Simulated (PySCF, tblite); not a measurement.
# C14H10: NMR shifts, electronic excitations

Wanted: NMR shifts, electronic excitations for C14H10 (`c1ccc2cc3ccccc3cc2c1`).

Computed with tblite 0.8.0 and PySCF 2.14.0 and routines of our own; the level stands in each step. Atoms count from 0.

**The experiment to reproduce.**

NIST CCCBDB Release 22 (SRD 101), experimental polarizabilities reports, for the gas: polarisability 26.7 Å³.

The results are compared with them further down.

## 1. The starting structure

24 atoms, charge 0, multiplicity 1; geometry from: force field, distance geometry or constructed start.

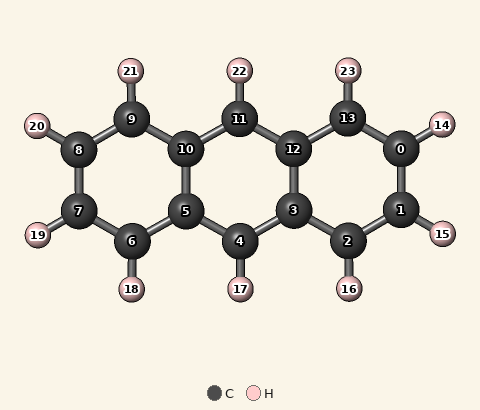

The starting geometry (carbon dark grey, hydrogen pink).

## 2. Geometry optimisation with GFN2-xTB

What the job is given:

```
{"job": {"kind": "relax", "xc": "GFN2-xTB", "basis": "xTB"}, "charge": 0, "multiplicity": 1}
C      3.707200     0.272400    -0.313800
C      3.585900    -0.912400     0.394100
C      2.333000    -1.407000     0.744400
C      1.162200    -0.706100     0.370400
C     -0.114300    -1.192000     0.717500
C     -1.281100    -0.496500     0.344300
C     -2.554200    -0.973900     0.680700
C     -3.698900    -0.271600     0.313700
C     -3.586400     0.913000    -0.401300
C     -2.330600     1.403900    -0.741900
C     -1.165000     0.709300    -0.378700
C      0.110800     1.188800    -0.714200
C      1.274400     0.496700    -0.341900
C      2.556600     0.975100    -0.686700
H      4.681200     0.662600    -0.579900
H      4.479700    -1.462300     0.697900
H      2.260200    -2.334200     1.302100
H     -0.202900    -2.124500     1.271000
H     -2.663900    -1.901700     1.243800
H     -4.680600    -0.656600     0.582700
H     -4.483800     1.466700    -0.690000
H     -2.260700     2.337500    -1.301400
H      0.205300     2.125700    -1.265500
H      2.659100     1.899100    -1.242800
```

Run with:

```sh
$ OMP_NUM_THREADS=2 python large_run.py task.json out
```

One launch serves the whole session: the jobs run in the order shown.

The program printed:

```text
step      E/eV     max force
  0    -953.98844    1.895
  1    -954.12173    0.771
  2    -954.14623    0.150
  3    -954.14822    0.133
  4    -954.15100    0.085
  5    -954.15214    0.096
  6    -954.15346    0.067
  7    -954.15405    0.053
  8    -954.15446    0.047
  9    -954.15479    0.032
 10    -954.15500    0.027
 11    -954.15509    0.020
 12    -954.15513    0.014
```

Along the way:

```tsv
step	energy from step 0 (eV)	largest force (eV/Å)
0	0.0000	1.8952
1	-0.1333	0.7718
2	-0.1578	0.1504
3	-0.1598	0.1336
4	-0.1626	0.0847
5	-0.1637	0.0963
6	-0.1650	0.0674
7	-0.1656	0.0530
8	-0.1660	0.0475
9	-0.1664	0.0320
10	-0.1666	0.0268
11	-0.1667	0.0197
12	-0.1667	0.0130
```

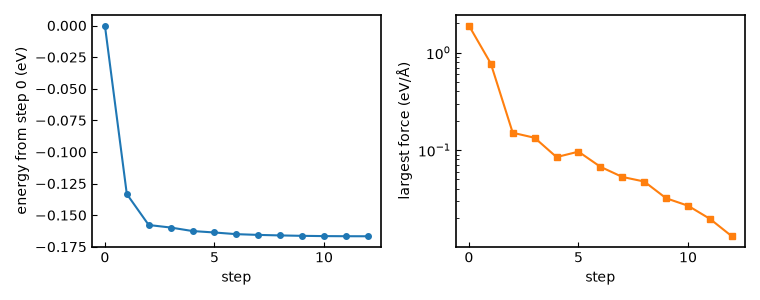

Energy and force, step by step.

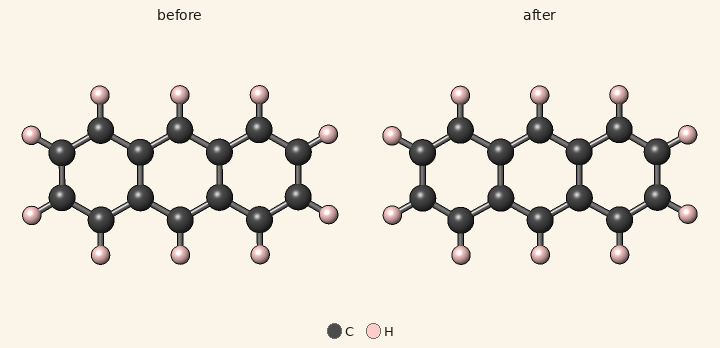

The geometry before (left) and after (right).

Close pairs (by a distance rule), those that changed most:

```tsv
bond	before (Å)	after (Å)	change (Å)
C0–C13	1.399	1.361	-0.038
C6–C7	1.392	1.361	-0.031
C1–C2	1.392	1.361	-0.031
C8–C9	1.391	1.361	-0.030
C3–C12	1.402	1.431	+0.029
C0–C1	1.385	1.411	+0.026
C7–C8	1.388	1.411	+0.023
C5–C10	1.411	1.431	+0.020
```

The final coordinates are the input of the step that follows.

## 3. Optimising the geometry at PBE0-D3(BJ)/def2-SVP

What the job is given:

```
{"job": {"xc": "PBE0", "basis": "def2-SVP", "d3": "d3bj", "grid": 1, "kind": "geom"}, "charge": 0, "multiplicity": 1}
C      3.676037     0.285810    -0.317806
C      3.561485    -0.919974     0.406485
C      2.337265    -1.408189     0.745318
C      1.152326    -0.718638     0.380219
C     -0.113779    -1.192619     0.713501
C     -1.269336    -0.505387     0.351282
C     -2.564713    -0.977325     0.685823
C     -3.676750    -0.284099     0.319009
C     -3.562031     0.921850    -0.404944
C     -2.337650     1.409068    -0.744505
C     -1.153018     0.718265    -0.381303
C      0.113029     1.192582    -0.714282
C      1.268514     0.505016    -0.352487
C      2.563764     0.977631    -0.686583
H      4.659284     0.651226    -0.575813
H      4.459980    -1.449746     0.687238
H      2.245586    -2.331908     1.299650
H     -0.202071    -2.117265     1.268257
H     -2.648225    -1.901607     1.240460
H     -4.660109    -0.649027     0.577107
H     -4.459826     1.453199    -0.684793
H     -2.245251     2.332477    -1.299117
H      0.201388     2.118933    -1.266370
H      2.647059     1.901585    -1.241812
```

The program printed:

```text
step   0  E = -538.53586748  max force = 0.007750
step   1  E = -538.53799995  max force = 0.001377
step   2  E = -538.53800691  max force = 0.000332
optimisation converged
```

Wall time 43 s (2 threads of Arm Neoverse V1, shared host); peak memory 1.4 GiB.

Along the way:

```tsv
step	energy from step 0 (eV)	largest force component (eV/Å)
0	0.0000	0.3985
1	-0.0580	0.0708
2	-0.0582	0.0171
```

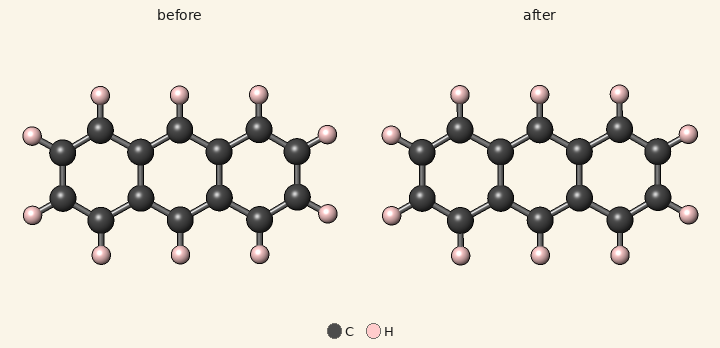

The geometry before (left) and after (right).

Close pairs (by a distance rule), those that changed most:

```tsv
bond	before (Å)	after (Å)	change (Å)
C8–H20	1.080	1.093	+0.012
C7–H19	1.080	1.093	+0.012
C1–H15	1.080	1.093	+0.012
C0–H14	1.080	1.093	+0.012
C7–C8	1.411	1.424	+0.012
C0–C1	1.411	1.424	+0.012
C9–H21	1.081	1.093	+0.012
C6–H18	1.081	1.093	+0.012
```

The end geometry stands in the next job.

```tsv
at the end point	value
point group (found at 0.08 Å tolerance)	D2h
rotational constants (GHz, main isotopes)	2.149, 0.453, 0.374
dipole moment (D)	0.00
```

## 4. NMR shifts: GIAO PBE0/pcSseg-2

What the job is given:

```
{"job": {"kind": "nmr", "xc": "PBE0", "basis": "pcSseg-2", "pop": true}, "charge": 0, "multiplicity": 1}
C      3.690674     0.289683    -0.323654
C      3.571682    -0.927131     0.405490
C      2.338706    -1.412171     0.748575
C      1.148540    -0.712650     0.384925
C     -0.124411    -1.184046     0.721895
C     -1.283718    -0.489940     0.360546
C     -2.587964    -0.961615     0.698921
C     -3.705582    -0.261706     0.332235
C     -3.587306     0.955213    -0.396856
C     -2.354698     1.440814    -0.740511
C     -1.163789     0.742131    -0.377648
C      0.109294     1.213310    -0.714572
C      1.268676     0.519333    -0.353280
C      2.573493     0.989996    -0.690921
H      4.682772     0.662550    -0.588828
H      4.474045    -1.472902     0.690901
H      2.244823    -2.346144     1.308736
H     -0.215704    -2.118939     1.282142
H     -2.676097    -1.896425     1.258632
H     -4.697425    -0.634947     0.597830
H     -4.490007     1.500664    -0.681812
H     -2.261662     2.374915    -1.300597
H      0.200622     2.148209    -1.274801
H      2.662447     1.924668    -1.250732
```

Method: GIAO PBE0/pcSseg-2 NMR shielding, non-relativistic, gas phase.

The program printed:

```text
nearly dependent basis: matrix products in double precision
start: PBE on a coarse grid of 20374 points
cycle   1  E = -538.8791852888  dE =  2.025e+00  |g| = 6.866e-01  |ddm| = 4.036e+00
cycle   2  E = -538.7651698510  dE =  1.140e-01  |g| = 9.349e-01  |ddm| = 2.033e+00
cycle   3  E = -539.0108276464  dE = -2.457e-01  |g| = 1.229e-01  |ddm| = 1.208e+00
cycle   4  E = -539.0135312702  dE = -2.704e-03  |g| = 6.421e-02  |ddm| = 1.917e-01
cycle   5  E = -539.0144615958  dE = -9.303e-04  |g| = 1.172e-02  |ddm| = 6.897e-02
cycle   6  E = -539.0144899568  dE = -2.836e-05  |g| = 3.349e-03  |ddm| = 1.322e-02
final grid: 191441 points
cycle   7  E = -539.0653210240  dE = -8.244e-03  |g| = 3.770e-02  |ddm| = 9.327e-01
cycle   8  E = -539.0653958436  dE = -7.482e-05  |g| = 3.144e-02  |ddm| = 9.625e-02
cycle   9  E = -539.0656434765  dE = -2.476e-04  |g| = 8.845e-03  |ddm| = 4.318e-02
cycle  10  E = -539.0656598691  dE = -1.639e-05  |g| = 3.804e-03  |ddm| = 1.142e-02
cycle  11  E = -539.0656639630  dE = -4.094e-06  |g| = 9.370e-04  |ddm| = 4.393e-03
cycle  12  E = -539.0656641611  dE = -1.981e-07  |g| = 4.234e-04  |ddm| = 1.194e-03
cycle  13  E = -539.0656642054  dE = -4.436e-08  |g| = 1.233e-04  |ddm| = 5.622e-04
cycle  14  E = -539.0656642091  dE = -3.694e-09  |g| = 6.492e-05  |ddm| = 1.729e-04
converged SCF energy = -539.0656642091

GIAO shielding tensors (ppm)
atom      isotropic    diamagn.    paramagn.     s11        s22        s33       span
  0 C       49.410     251.738    -202.328    -62.864     39.418    171.676    234.539
  1 C       49.425     251.781    -202.356    -62.829     39.404    171.699    234.528
  2 C       45.400     258.433    -213.033    -60.360     40.803    155.758    216.118
  3 C       43.130     248.698    -205.568    -40.158    -19.829    189.378    229.536
  4 C       47.772     263.976    -216.203    -39.198     38.348    144.167    183.364
  5 C       43.111     248.726    -205.615    -40.165    -19.866    189.366    229.531
  6 C       45.368     258.493    -213.125    -60.416     40.784    155.737    216.153
  7 C       49.414     251.724    -202.310    -62.858     39.412    171.688    234.547
  8 C       49.420     251.717    -202.296    -62.833     39.408    171.686    234.520
  9 C       45.443     258.419    -212.976    -60.264     40.764    155.828    216.092
 10 C       43.145     248.774    -205.629    -40.082    -19.831    189.348    229.429
 11 C       47.879     263.952    -216.073    -38.997     38.332    144.303    183.300
 12 C       43.141     248.721    -205.580    -40.074    -19.849    189.346    229.420
 13 C       45.410     258.404    -212.994    -60.317     40.745    155.803    216.120
 14 H       23.445      27.228      -3.783     19.075     23.969     27.291      8.216
 15 H       23.447      27.266      -3.819     19.079     23.972     27.292      8.213
 16 H       22.870      32.967     -10.097     17.537     22.766     28.305     10.768
 17 H       22.481      37.509     -15.028     15.913     22.510     29.019     13.106
 18 H       22.869      32.947     -10.078     17.537     22.762     28.306     10.769
 19 H       23.447      27.231      -3.784     19.079     23.970     27.292      8.213
 20 H       23.446      27.196      -3.750     19.074     23.972     27.291      8.217
 21 H       22.871      32.894     -10.022     17.537     22.773     28.304     10.767
 22 H       22.486      37.443     -14.957     15.922     22.521     29.016     13.094
 23 H       22.871      32.890     -10.019     17.537     22.770     28.305     10.769
```

It took 88 s on 2 threads of Arm Neoverse V1, shared host; peak memory 1.5 GiB.

The references, computed at this level on geometries of the same kind, shield at (ppm): 1H TMS 31.25, 13C TMS 184.1. Their shielding less the atom's gives the shift. The references are single molecules in the gas phase. Atoms listed in one row are averaged.

```tsv
atoms	environment	σ (ppm)	δ (ppm)
C3, C5, C10, C12	ring-fusion aromatic carbon	43.1	141.0
C2, C6, C9, C13	aromatic CH	45.4	138.7
C4, C11	aromatic CH	47.8	136.3
C0, C1, C7, C8	aromatic CH	49.4	134.7
H17, H22	hydrogen on an aromatic CH	22.48	8.76
H16, H18, H21, H23	hydrogen on an aromatic CH	22.87	8.38
H14, H15, H19, H20	hydrogen on an aromatic CH	23.45	7.80
```

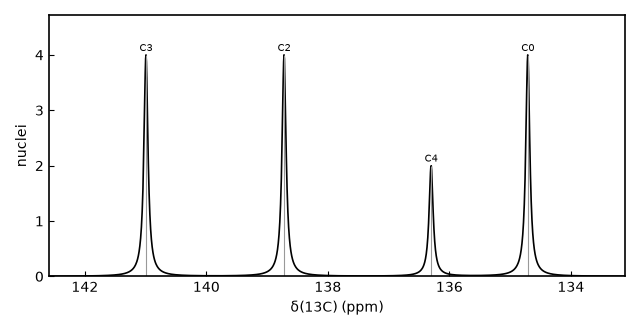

13C lines at the computed shifts, without couplings. Lines are broadened to a width of 0.08 ppm (Lorentzian).

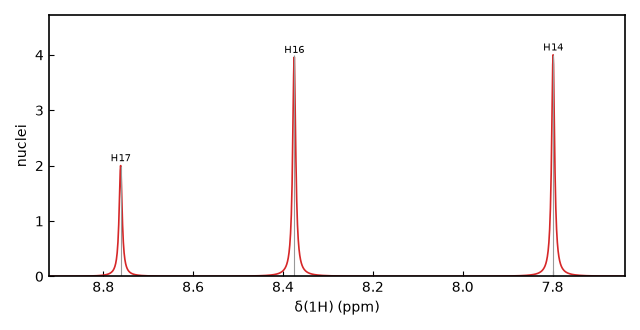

1H lines at the computed shifts, without couplings. Lines are broadened to a width of 0.01 ppm (Lorentzian).

Charges from the same density, by scheme (e):

```tsv
atoms	Mulliken	IAO	Hirshfeld	ESP fit
C0, C1, C7, C8	0.00	-0.16	-0.05	-0.12
C2, C6, C9, C13	-0.21	-0.15	-0.05	-0.28
C3, C5, C10, C12	0.34	0.00	0.00	0.27
C4, C11	-0.34	-0.15	-0.05	-0.53
```

IAO charges:

C0 -0.16; C1 -0.16; C2 -0.15; C3 0.00; C4 -0.15; C5 0.00; C6 -0.15; C7 -0.16; C8 -0.16; C9 -0.15; C10 0.00; C11 -0.15; C12 0.00; C13 -0.15; H14 0.15; H15 0.15; H16 0.15; H17 0.15; H18 0.15; H19 0.15; H20 0.15; H21 0.15; H22 0.15; H23 0.15

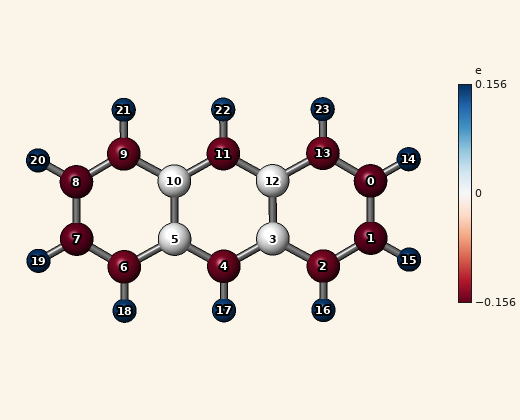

IAO charges, as colours on the atoms.

Mayer bond orders: C0–C1 1.21, C1–C2 1.61, C2–C3 1.19, C3–C4 1.30, C4–C5 1.30, C5–C6 1.19, C6–C7 1.61, C7–C8 1.21, C8–C9 1.61, C9–C10 1.19, C10–C11 1.30, C11–C12 1.30, C12–C13 1.19, C13–C0 1.61, C12–C3 1.23, C10–C5 1.23.

Ring of atoms C0, C1, C2, C3, C12, C13: NICS(0) -7.6, NICS(1) -9.6, NICS(1)zz -26.7 ppm (means of both faces).

Ring of atoms C3, C4, C5, C10, C11, C12: NICS(0) -11.6, NICS(1) -12.9, NICS(1)zz -35.6 ppm (means of both faces).

## 5. NMR shifts: GIAO KT3/pcSseg-2

Settings changed since step 4:

```diff
@@ -1,2 +1,2 @@
-{"job": {"kind": "nmr", "xc": "PBE0", "basis": "pcSseg-2", "pop": true}, "charge": 0, "multiplicity": 1}
+{"job": {"kind": "nmr", "xc": "KT3", "basis": "pcSseg-2", "pop": false}, "charge": 0, "multiplicity": 1}
 C      3.690674     0.289683    -0.323654
```

With the program's defaults for keys left out, this is: GIAO KT3/pcSseg-2 NMR shielding, non-relativistic, gas phase.

The program printed:

```text
nearly dependent basis: matrix products in double precision
start: PBE on a coarse grid of 20374 points
cycle   1  E = -538.8791852888  dE =  2.025e+00  |g| = 6.866e-01  |ddm| = 4.036e+00
cycle   2  E = -538.7651698510  dE =  1.140e-01  |g| = 9.349e-01  |ddm| = 2.033e+00
cycle   3  E = -539.0108276464  dE = -2.457e-01  |g| = 1.229e-01  |ddm| = 1.208e+00
cycle   4  E = -539.0135312702  dE = -2.704e-03  |g| = 6.421e-02  |ddm| = 1.917e-01
cycle   5  E = -539.0144615958  dE = -9.303e-04  |g| = 1.172e-02  |ddm| = 6.897e-02
cycle   6  E = -539.0144899568  dE = -2.836e-05  |g| = 3.349e-03  |ddm| = 1.322e-02
final grid: 191441 points
cycle   7  E = -548.7294732147  dE = -5.468e-02  |g| = 3.802e-02  |ddm| = 8.150e+00
cycle   8  E = -548.7293996529  dE =  7.356e-05  |g| = 2.901e-02  |ddm| = 3.013e-01
cycle   9  E = -548.7292220683  dE =  1.776e-04  |g| = 3.743e-02  |ddm| = 5.690e-02
cycle  10  E = -548.7296521745  dE = -4.301e-04  |g| = 4.300e-03  |ddm| = 3.189e-02
cycle  11  E = -548.7296543598  dE = -2.185e-06  |g| = 3.408e-03  |ddm| = 6.880e-03
cycle  12  E = -548.7296580781  dE = -3.718e-06  |g| = 5.113e-04  |ddm| = 3.353e-03
cycle  13  E = -548.7296581497  dE = -7.159e-08  |g| = 1.111e-04  |ddm| = 6.418e-04
cycle  14  E = -548.7296581519  dE = -2.161e-09  |g| = 5.326e-05  |ddm| = 1.305e-04
converged SCF energy = -548.7296581519

GIAO shielding tensors (ppm)
atom      isotropic    diamagn.    paramagn.     s11        s22        s33       span
  0 C       58.016     255.160    -197.143    -42.896     50.907    166.037    208.933
  1 C       58.029     255.226    -197.197    -42.863     50.890    166.060    208.923
  2 C       54.340     261.888    -207.548    -40.427     52.153    151.294    191.722
  3 C       52.210     266.493    -214.283    -22.328     -5.159    184.116    206.445
  4 C       56.787     268.240    -211.454    -21.064     50.752    140.671    161.736
  5 C       52.194     266.511    -214.317    -22.334     -5.195    184.109    206.443
  6 C       54.311     261.873    -207.562    -40.477     52.136    151.275    191.752
  7 C       58.019     255.139    -197.120    -42.890     50.897    166.049    208.938
  8 C       58.026     255.124    -197.098    -42.868     50.897    166.050    208.918
  9 C       54.379     261.782    -207.403    -40.340     52.115    151.362    191.702
 10 C       52.226     266.570    -214.344    -22.258     -5.155    184.090    206.348
 11 C       56.884     268.207    -211.323    -20.883     50.739    140.796    161.679
 12 C       52.225     266.502    -214.277    -22.248     -5.174    184.096    206.345
 13 C       54.349     261.810    -207.460    -40.386     52.099    151.335    191.721
 14 H       23.844      24.000      -0.156     19.596     24.662     27.274      7.678
 15 H       23.845      24.056      -0.211     19.594     24.665     27.275      7.681
 16 H       23.308      31.680      -8.372     18.201     23.460     28.263     10.063
 17 H       22.966      36.946     -13.980     16.746     23.156     28.994     12.249
 18 H       23.307      31.651      -8.344     18.199     23.458     28.263     10.065
 19 H       23.845      23.993      -0.148     19.597     24.663     27.275      7.678
 20 H       23.843      23.943      -0.100     19.591     24.665     27.274      7.683
 21 H       23.310      31.553      -8.243     18.200     23.467     28.261     10.061
 22 H       22.968      36.848     -13.880     16.747     23.169     28.990     12.243
 23 H       23.309      31.567      -8.259     18.199     23.466     28.262     10.063
```

It took 48 s on 2 threads of Arm Neoverse V1, shared host; peak memory 1.3 GiB.

## 6. NMR shifts: GIAO PBE0/pcSseg-1 in chloroform

Settings changed since step 5:

```diff
@@ -1,2 +1,2 @@
-{"job": {"kind": "nmr", "xc": "KT3", "basis": "pcSseg-2", "pop": false}, "charge": 0, "multiplicity": 1}
+{"job": {"kind": "nmr", "xc": "PBE0", "basis": "pcSseg-1", "pop": false, "solvent": "chloroform"}, "charge": 0, "multiplicity": 1}
 C      3.690674     0.289683    -0.323654
```

With the program's defaults for keys left out, this is: GIAO PBE0/pcSseg-1 NMR shielding, non-relativistic, IEF-PCM chloroform.

The program printed:

```text
start: PBE on a coarse grid of 20374 points
cycle   1  E = -538.5559345780  dE =  2.048e+00  |g| = 6.080e-01  |ddm| = 5.534e+00
cycle   2  E = -538.5144961908  dE =  4.144e-02  |g| = 7.294e-01  |ddm| = 1.732e+00
cycle   3  E = -538.6643761365  dE = -1.499e-01  |g| = 8.387e-02  |ddm| = 1.064e+00
cycle   4  E = -538.6653328321  dE = -9.567e-04  |g| = 5.390e-02  |ddm| = 1.398e-01
cycle   5  E = -538.6661526814  dE = -8.198e-04  |g| = 1.111e-02  |ddm| = 6.983e-02
cycle   6  E = -538.6661775929  dE = -2.491e-05  |g| = 6.439e-03  |ddm| = 1.633e-02
final grid: 191441 points
cycle   7  E = -538.8215289354  dE = -7.504e-03  |g| = 4.123e-02  |ddm| = 6.064e-01
cycle   8  E = -538.8215969722  dE = -6.804e-05  |g| = 3.748e-02  |ddm| = 8.444e-02
cycle   9  E = -538.8219727139  dE = -3.757e-04  |g| = 8.154e-03  |ddm| = 5.755e-02
cycle  10  E = -538.8219878713  dE = -1.516e-05  |g| = 2.413e-03  |ddm| = 9.766e-03
cycle  11  E = -538.8219908574  dE = -2.986e-06  |g| = 7.870e-04  |ddm| = 2.789e-03
cycle  12  E = -538.8219899289  dE =  9.285e-07  |g| = 2.766e-04  |ddm| = 1.067e-03
cycle  13  E = -538.8219897581  dE =  1.709e-07  |g| = 2.356e-05  |ddm| = 3.436e-04
converged SCF energy = -538.8219897581

GIAO shielding tensors (ppm)
atom      isotropic    diamagn.    paramagn.     s11        s22        s33       span
  0 C       52.754     254.213    -201.459    -56.663     40.776    174.148    230.811
  1 C       52.764     254.213    -201.449    -56.636     40.753    174.174    230.811
  2 C       49.890     246.273    -196.383    -53.012     43.039    159.642    212.654
  3 C       49.829     255.086    -205.257    -31.104    -10.973    191.564    222.667
  4 C       52.173     250.059    -197.886    -32.777     40.287    149.009    181.786
  5 C       49.811     255.093    -205.282    -31.108    -11.009    191.551    222.658
  6 C       49.857     246.241    -196.383    -53.064     43.012    159.623    212.687
  7 C       52.757     254.212    -201.455    -56.660     40.768    174.163    230.823
  8 C       52.760     254.211    -201.450    -56.638     40.758    174.161    230.798
  9 C       49.930     246.207    -196.277    -52.917     43.001    159.707    212.625
 10 C       49.848     255.035    -205.187    -31.028    -10.973    191.546    222.574
 11 C       52.274     250.011    -197.737    -32.585     40.273    149.134    181.719
 12 C       49.845     255.043    -205.198    -31.017    -10.990    191.544    222.561
 13 C       49.898     246.261    -196.364    -52.966     42.976    159.683    212.648
 14 H       23.367      27.987      -4.620     18.867     24.516     26.719      7.853
 15 H       23.368      28.003      -4.635     18.867     24.518     26.720      7.853
 16 H       22.865      31.044      -8.180     17.297     23.604     27.693     10.396
 17 H       22.463      34.550     -12.087     15.546     23.458     28.385     12.840
 18 H       22.864      31.028      -8.164     17.297     23.601     27.693     10.397
 19 H       23.368      27.984      -4.616     18.868     24.516     26.721      7.852
 20 H       23.367      27.961      -4.594     18.865     24.519     26.719      7.854
 21 H       22.867      31.005      -8.138     17.297     23.611     27.691     10.394
 22 H       22.466      34.529     -12.064     15.547     23.471     28.380     12.833
 23 H       22.866      31.021      -8.155     17.297     23.609     27.692     10.395
```

Run time: 17 s. Hardware: 2 threads of Arm Neoverse V1, shared host; peak memory 0.89 GiB.

(Part 1 of 2 ends here.)
